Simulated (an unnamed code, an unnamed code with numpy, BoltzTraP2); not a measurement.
# What limits the mobility in LiF

Wanted: Fröhlich constants, polaron energies and a first estimate of mobilities in LiF. The cell was relaxed beforehand at this level; its volume lies 5.1 % under that of the starting entry.

Calculated with the unnamed code; DFT LDA, scalar-relativistic, plane waves, PAW.

**1. The starting structure**

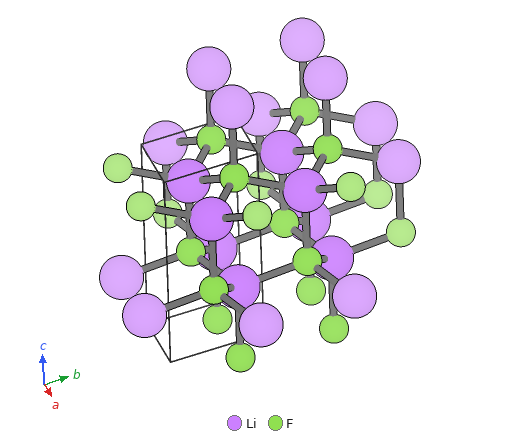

The cell as given, slightly off an axis (lithium purple, fluorine green). 2×2×1 cells are drawn. Some periodic images of atoms are drawn too.

**2. Tighter thresholds**

The runs that follow take small differences, which need a base closer to rest than an ordinary relaxation gives.

input.yaml

```yaml
crystal:
  lattice:
    - [3.0293214283, 0.0, 0.0]
    - [-1.5146607141, 2.6234693131, 0.0]
    - [0.0, 0.0, 4.6590731672]
  atoms:
    - { symbol: Li, position: [0.3333333333, 0.6666666667, 0.3839139501] }
    - { symbol: Li, position: [0.6666666667, 0.3333333333, 0.8839139501] }
    - { symbol: F, position: [0.3333333333, 0.6666666667, 0.9910840499] }
    - { symbol: F, position: [0.6666666667, 0.3333333333, 0.4910840499] }
kpoints:
  mp_grid: { grid: [9, 9, 6] }
hamiltonian:
  xc: lda
scf:
  occupations: { method: fixed }
output:
  forces: true
  stress: true
  eigenvalues: true
relax:
  adjacent_minimum: "off"
  f_tol: 0.001
  max_steps: 60
  cell: { stress_tol: 0.01 }
```

Started as:

```bash
$ dft run input.yaml --threads 2 --pin off --max-ram 5120MiB --backend cpu --events-out ev --progress --plain --runs-dir out
```

Numbers of over 12 decimals in the logs are rounded to 6 here.

The log of the run:

```text
Engine: dft, aarch64-unknown-linux-gnu
Pseudopotentials: kind: paw
Pseudopotential: Li, paw, valence charge 3, recommended cutoff 420 eV (normal), Li.paw
Pseudopotential: F, paw, valence charge 7, recommended cutoff 420 eV (normal), F.paw
Functional definition: SPW92
  exchange = slater_x
  correlation = pw_c
Crystal: 4 atoms, lattice volume = 37.027 Å³
Basis set: ecut = 420 eV, 711 PW (Γ)
[...]
cell:  # Å, volume = 37.0208 Å³
    - [3.030517, -2.887897128788377e-11, 0]
    - [-1.515259, 2.624505, 0]
    - [0, 0, 4.654587]
  atoms:
    - { symbol: Li, position: [0.333333, 0.666667, 0.384116] }
    - { symbol: Li, position: [0.666667, 0.333333, 0.884116] }
    - { symbol: F, position: [0.333333, 0.666667, 0.990882] }
    - { symbol: F, position: [0.666667, 0.333333, 0.490882] }
[key lines of the parts left out:]
SCF converged after 4 iterations
Free energy (F): -1997.209238 eV
Fermi energy:    -0.709567 eV
P = ⅓ Tr σ = -0.0009 GPa (-0.009 kbar)
```

It took 8.4 s on 2 threads of Arm Neoverse V2, shared host; peak memory 0.31 GiB; 16 s of CPU time.

Little changed from the start: no atom moved by 0.005 Å and no cell edge by 0.1 %.

Numbers from this step:

```
free energy                         : -1997.2092 eV
pressure                            : -9.40e-4 GPa
energy per atom                     : -499.3023 eV
volume per atom                     : 9.255 Å³
VBM k                               : 0, 0, 0
CBM k                               : 0, 0, 0
gap on the ground-state mesh        : 7.836 eV
direct gap on the ground-state mesh : 7.836 eV
```

**3. Curvature at the band edges**

Central differences along 13 directions give the curvature at each extremum. Two step lengths are used, which the caption names.

input.yaml

```yaml
crystal:
  lattice:
    - [3.0305173268, 0.0, 0.0]
    - [-1.5152586634, 2.6245049916, 0.0]
    - [0.0, 0.0, 4.6545873751]
  atoms:
    - { symbol: Li, position: [0.3333333333, 0.6666666667, 0.384115548] }
    - { symbol: Li, position: [0.6666666667, 0.3333333333, 0.884115548] }
    - { symbol: F, position: [0.3333333333, 0.6666666667, 0.990882452] }
    - { symbol: F, position: [0.6666666667, 0.3333333333, 0.490882452] }
kpoints:
  mp_grid: { grid: [9, 9, 6] }
hamiltonian:
  xc: lda
scf:
  occupations: { method: gaussian, width: 0.01 }
  n_extra_bands: 10
output:
  eigenvalues: true
  eigenstates:
    kpoints:
      - [0.0, 0.0, 0.0]
      - [0.003858575, -0.001929287, 0.0]
      - [0.0, 0.003341624, 0.0]
      - [0.0, 0.0, 0.005926405]
      - [0.002728424, 0.000998673, 0.0]
      - [0.002728424, -0.003727097, 0.0]
      - [0.002728424, -0.001364212, 0.004190601]
      - [0.002728424, -0.001364212, -0.004190601]
      [... 98 more points cut here ...]
checkpoint:
  read: start.run
  write: ck
  compress: false
  write_wavefunctions: false
  write_every: 100000
```

The log of the run:

```text
[...]
Crystal: 4 atoms, lattice volume = 37.021 Å³
Basis set: ecut = 420 eV, 711 PW (Γ)
Bands: 20, of which v1, the nominal top of the filled ones, is band 10 counted from 1 (9 counted from 0)
Symmetry: 12 space group operations
[...]
k-points: 48 of 486 (time reversal used)
[...]
--- Band table (eV; the first three rows and the last of 48) ---
  k-point 0: bands = [... 6 lower, -1.3420, -0.9501, -0.9501, -0.7096, 7.1260, 11.5408, 14.9967, 17.7068, ... 6 higher]
  k-point 1: bands = [... 6 lower, -1.3161, -0.9772, -0.9772, -0.8984, 7.3491, 11.0277, 15.4383, 17.7108, ... 6 higher]
  k-point 2: bands = [... 6 lower, -1.2449, -1.2449, -1.0489, -1.0489, 7.9728, 9.9815, 16.2995, 17.7793, ... 6 higher]
  k-point 47: bands = [... 6 lower, -2.2424, -2.2424, -1.1290, -1.1290, 11.7315, 11.7315, 12.7788, 12.7788, ... 6 higher]
[key lines of the parts left out:]
SCF converged after 2 iterations
Free energy (F): -1997.209238 eV
Fermi energy:    3.208207 eV
```

It took 3.7 s on 2 threads; peak memory 0.29 GiB.

This step gave:

```yaml
gap: 7.835 eV
least_direct_gap_at_the_extrema: 7.835 eV
```

Principal masses from central differences at 0.008 and 0.03 1/Å; none where several bands meet, where no mass tensor could be fitted or where the gap at the point is too small for a parabola. Band extrema:

| band | point | k1 | k2 | k3 | valleys in the zone | degeneracy | E - E_VBM (eV) | direct gap there (eV) | m1 (m_e) | m2 (m_e) | m3 (m_e) | DOS mass of one valley (m_e) | conductivity mass (m_e) | non-parabolicity (1/eV) |
| --- | --- | --- | --- | --- | --- | --- | --- | --- | --- | --- | --- | --- | --- | --- |
| conduction | Γ | 0 | 0 | 0 | 1 | 1 | 7.835 | 7.835 | 0.847 | 0.882 | 0.882 | 0.87 | 0.87 | - |
| valence | Γ | 0 | 0 | 0 | 1 | 1 | 0 | 7.835 | 0.995 | 6.16 | 6.2 | 3.36 | 2.26 | - |

The refined gap is 7.835 eV, within a few meV of the value on the ground-state mesh.

**4. Deformation potentials**

Levels of different cells share no zero. Differences between bands need none; single edges are taken against the potential at the nuclei and a deep semicore band.

This step: DFT LDA, scalar-relativistic, plane waves, PAW (unnamed code with numpy post-processing).

This step gave:

```
conduction volume potential             : -3.275 eV, from the deepest semicore band
valence volume potential                : 2.274 eV, from the deepest semicore band
longitudinal constants                  : 95.5, 95.5, 66.9 GPa, along x, y and z of the run's Cartesian frame, ions relaxed
modulus for uniform scaling (Voigt)     : 65.5 GPa
bulk modulus                            : 62.4 GPa
volume deformation potential of the gap : -5.548 eV, dE_gap/dlnV
pressure coefficient of the gap         : 70.1 meV/GPa
```

Central differences at +-0.005; hydro per unit volume strain; mean over a degenerate set; potential at the nuclei: smooth potential under a Gaussian of 0.2 Å, mean over atoms; neither reference gives absolute potentials. Deformation, by row:

| strain | band | point | kx (Å⁻¹) | ky (Å⁻¹) | kz (Å⁻¹) | dE/d(strain), from the electrostatic potential at the nuclei (eV) | the same from the deepest semicore band (eV) | lowest branch less the mean (eV) | highest branch less the mean (eV) |
| --- | --- | --- | --- | --- | --- | --- | --- | --- | --- |
| hydro | conduction | Γ | 0 | 0 | 0 | -4.476 | -3.275 | - | - |
| hydro | valence | Γ | 0 | 0 | 0 | 1.073 | 2.274 | - | - |
| xx | conduction | Γ | 0 | 0 | 0 | -4.389 | -3.054 | - | - |
| xx | valence | Γ | 0 | 0 | 0 | 2.448 | 3.782 | - | - |
| zz | conduction | Γ | 0 | 0 | 0 | -4.652 | -3.724 | - | - |
| zz | valence | Γ | 0 | 0 | 0 | -1.718 | -0.79 | - | - |

One per cent more volume, by uniform scaling, moves the gap of 7.84 eV by -55 meV.

**5. Linear response at Γ**

Polar scattering is set by the two dielectric constants and the longitudinal optical modes, which linear response at the zone centre gives.

This step: DFT LDA, scalar-relativistic, plane waves, PAW (unnamed code).

input.yaml, the sections that differ from step 3:

```yaml
scf:
  occupations: { method: fixed }
output:
  eigenvalues: true
phonons:
  method: dfpt
  dielectric: true
  rigid_motions: translations
# crystal, kpoints, hamiltonian: as in step 3
# checkpoint: removed
```

The log of the run:

```text
[...]
Crystal: 4 atoms, lattice volume = 37.021 Å³
Basis set: ecut = 420 eV, 711 PW (Γ), exchange–correlation on 48×48×64 points (8 copies of the dense FFT grid, shifted against one another)
Bands: 14, of which v1, the nominal top of the filled ones, is band 10 counted from 1 (9 counted from 0)
[... 1 set-up line as in the run before ...]
k-points: 140 of 486 (irreducible under 2 space group operations, time reversal used)
[...]
optical modes at Γ + LO–TO along q̂ = [1.0000, 0.0000, 0.0000]:
      ω (cm⁻¹)  modes    IR ((D/Å)²/amu)
[...]
optical modes at Γ + LO–TO along q̂ = [0.0000, 1.0000, 0.0000]:
      ω (cm⁻¹)  modes    IR ((D/Å)²/amu)
[...]
optical modes at Γ + LO–TO along q̂ = [0.0000, 0.0000, 1.0000]:
      ω (cm⁻¹)  modes    IR ((D/Å)²/amu)
[...]
498.23      2             0.0000
        498.27      2            17.0161
        554.96      1             0.0000
        669.98      1             8.9036
[key lines of the parts left out:]
SCF converged after 7 iterations
Free energy (F): -1997.209239 eV
Fermi energy:    -0.709562 eV
```

It took 25 s on 2 threads; peak memory 0.53 GiB; 50 s of CPU time.

This step gave:

```yaml
point_group: 6mm
```

ε∞:

```
1.94 0.00 0.00
0.00 1.94 0.00
0.00 0.00 1.95
```

ε₀ (ions relaxed, fixed cell):

```
3.91 0.00 0.00
0.00 3.91 0.00
0.00 0.00 4.71
```

Born charge (rows field, columns displacement) (e), principal values of the symmetric part by kind of site:

| atom | atoms with these values | low | middle | high | mean |
| --- | --- | --- | --- | --- | --- |
| Li1 | 2 | 0.9681 | 0.9681 | 0.9904 | 0.9755 |
| F3 | 2 | -0.9904 | -0.9681 | -0.9681 | -0.9755 |

In full for F3:

```
-0.9681  0.0000  0.0000
 0.0000 -0.9681  0.0000
 0.0000  0.0000 -0.9904
```

No LO-TO term; unit eigenvectors of the mass-weighted matrix. Modes at Γ, with each element's share of the kinetic energy:

| mode | frequency (cm⁻¹) | symmetry | Li % | F % |
| --- | --- | --- | --- | --- |
| 1 | 0.0 | - | 27 | 73 |
| 2 | 0.0 | - | 27 | 73 |
| 3 | 0.0 | - | 27 | 73 |
| 4 | 152.7 | E2 | 24 | 76 |
| 5 | 152.7 | E2 | 24 | 76 |
| 6 | 361.2 | B1 | 0 | 100 |
| 7 | 431.4 | A1 | 73 | 27 |
| 8 | 498.2 | - | 76 | 24 |
| 9 | 498.2 | - | 76 | 24 |
| 10 | 498.3 | - | 73 | 27 |
| 11 | 498.3 | - | 73 | 27 |
| 12 | 555.0 | B1 | 100 | 0 |

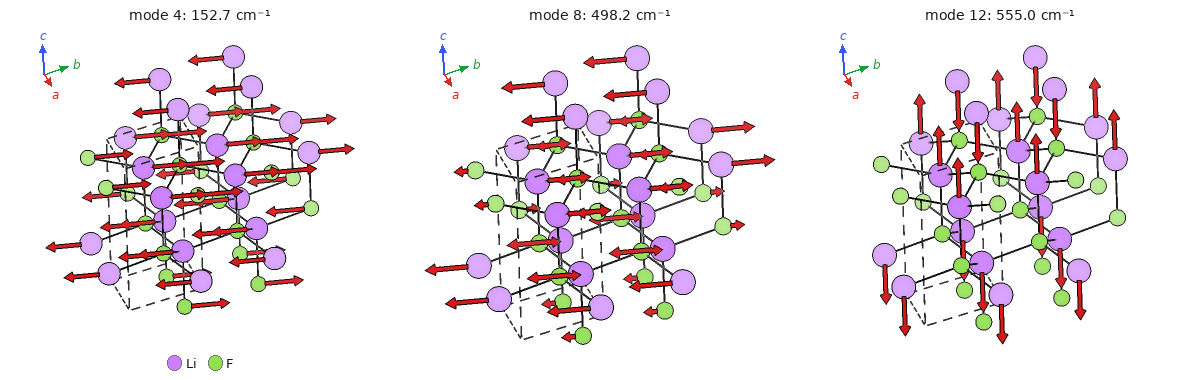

Displacement patterns of modes 4, 8 and 12 at Γ; arrows are exaggerated. 2×2×1 cells are drawn. Some periodic images of atoms are drawn too.

The ions raise the dielectric constant from 1.94 to 4.18, as means over the axes. At Γ itself the modes leave out the LO-TO term; with it the longitudinal polar modes lie above their transverse partners.

**6. Models fed with these numbers**

The masses and dielectric data now enter closed formulas: Feynman's polaron for polar coupling.

This step: DFT LDA, scalar-relativistic, plane waves, PAW (unnamed code with numpy post-processing).

Isotropic Froehlich model, one effective LO mode; binding, v, w, mass and radius near 0 K, while the mobility takes v and w at 300 K. Polarons, by row:

| carrier | Froehlich alpha | alpha hw (meV) | Feynman binding energy (meV) | v | w | model mass v²/w² (band masses) | radius (Å) | Hellwarth mobility at 300 K (cm²/Vs) |
| --- | --- | --- | --- | --- | --- | --- | --- | --- |
| electron | 3.23 | 279 | 294 | 3.43 | 2.46 | 1.95 | 9.55 | 11.2 |
| hole | 6.35 | 548 | 624 | 5.06 | 1.72 | 8.64 | 2.97 | 1.02 |

Polar modes alone. Electron mobility, Hellwarth polaron against temperature:

| temperature (K) | electron mobility, Hellwarth polaron (cm²/Vs) |
| --- | --- |
| 100 | 3520 |
| 150 | 180 |
| 200 | 43.4 |
| 300 | 11.2 |
| 400 | 5.9 |
| 500 | 4.1 |
| 700 | 2.79 |

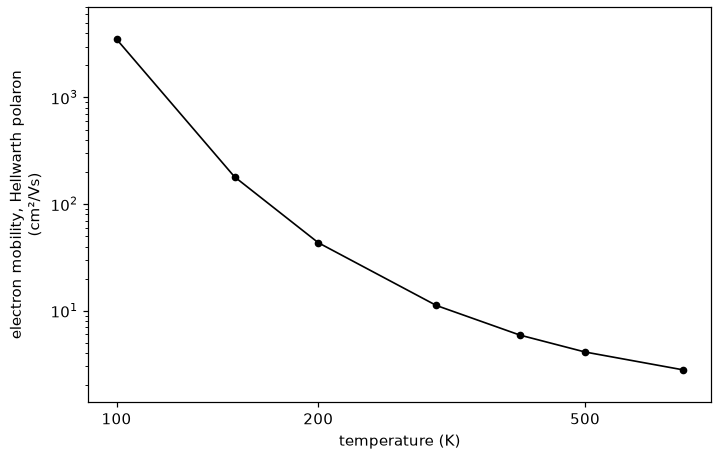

Electron mobility, Hellwarth polaron against temperature.

Polar modes alone. Hole mobility, Hellwarth polaron against temperature:

| temperature (K) | hole mobility, Hellwarth polaron (cm²/Vs) |
| --- | --- |
| 100 | 326 |
| 150 | 18 |
| 200 | 4.35 |
| 300 | 1.02 |
| 400 | 0.487 |
| 500 | 0.319 |
| 700 | 0.216 |

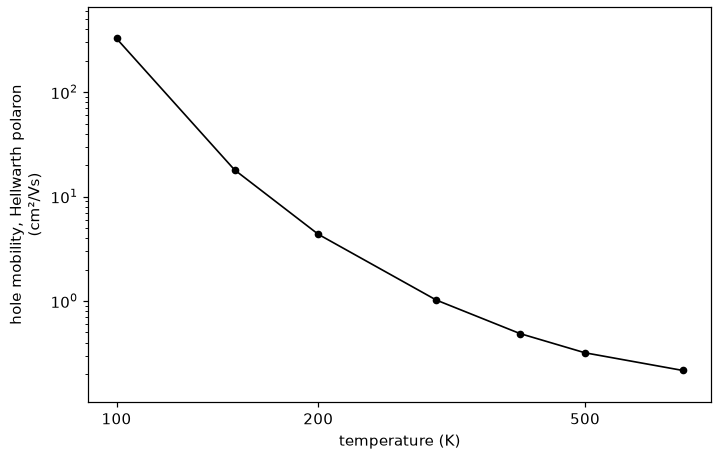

Hole mobility, Hellwarth polaron, plotted against temperature.

Formulas: α = (e²/4πε₀ħ)(1/ε∞ − 1/ε₀)√(m/2ħω) with the density-of-states mass of one valley; Feynman's variational v and w at temperature (Ōsaka), with Hellwarth's mobility on the conductivity mass; acoustic rate ∝ D² kT g(E)/C; Brooks–Herring impurities; elastic rates added at each energy, and the polar term solved with its in-scattering on Rode's ladder of energies E ± ħω; hydrogenic level 13.6 eV · m/ε₀² on the conductivity mass.

The models took:

| Item | Value |
| --- | --- |
| masses from | DFT LDA, scalar-relativistic, plane waves, PAW  |
| coupling from | DFT LDA, scalar-relativistic, plane waves, PAW  |
| ε∞ | 1.941  |
| ε static | 4.176  |
| LO energy | 86.23 meV, effective (Hellwarth-Biaggio B) |
| longitudinal modulus | 86 GPa |
| potential reference | deepest semicore band  |
| electron DOS mass | 0.87 m_e, one valley and band |
| electron conductivity mass | 0.87 m_e |
| electron valleys or bands | 1  |
| hole DOS mass | 3.36 m_e, one valley and band |
| hole conductivity mass | 2.26 m_e |
| hole valleys or bands | 1  |

**7. Results**

* electron polaron: α = 3.23, binding 294 meV, Hellwarth mobility (polar modes) 11.2 cm²/Vs at 300 K
* hole polaron: α = 6.35, binding 624 meV, Hellwarth mobility (polar modes) 1.02 cm²/Vs at 300 K

The electron couples with intermediate strength. The hole couples strongly (α over 6): the continuum model fails near the lattice spacing, and a small polaron is likely. No relaxation-time mobility is given for the electron: its polar coupling is too strong for a scattering picture. No relaxation-time mobility is given for the hole: its polar coupling is too strong for a scattering picture. The continuum model cannot tell whether a carrier traps itself on a few atoms, as holes do in many halides and oxides. The polaron radius of the hole lies under the size of the cell, where the continuum picture fails. The pressure coefficient in the table follows from the strain along each axis, since pressure strains this cell unevenly. The masses differ strongly by direction, which one averaged mobility hides. These are closed-form models on parabolic, isotropic bands, good for trends. They leave out intervalley, optical deformation and piezoelectric scattering, so where polar coupling is weak the mobilities can be several times too high, for holes up to ten times. Semilocal functionals usually give gaps that are too small, and light masses that are too light along with them. Heavy hole masses rest on level differences of a few meV, which the changing plane-wave count disturbs at this cutoff; they can be off by a quarter. Below cubic symmetry pressure strains the axes unequally, so the pressure coefficient is built from the potentials along the axes and differs from −a/B.

[Launcher and loader lines and one remark on files are left out of these logs.]

[Logs are printed without paths, hosts, clocks, repeated set-up lines and the standing remarks that a program may print on its own settings, such as how far it seeks lower states.]

[Hosts, paths, dates, database ids (printed as entryN), source tags and the programs' standing remarks are cut or masked in the printed files.]
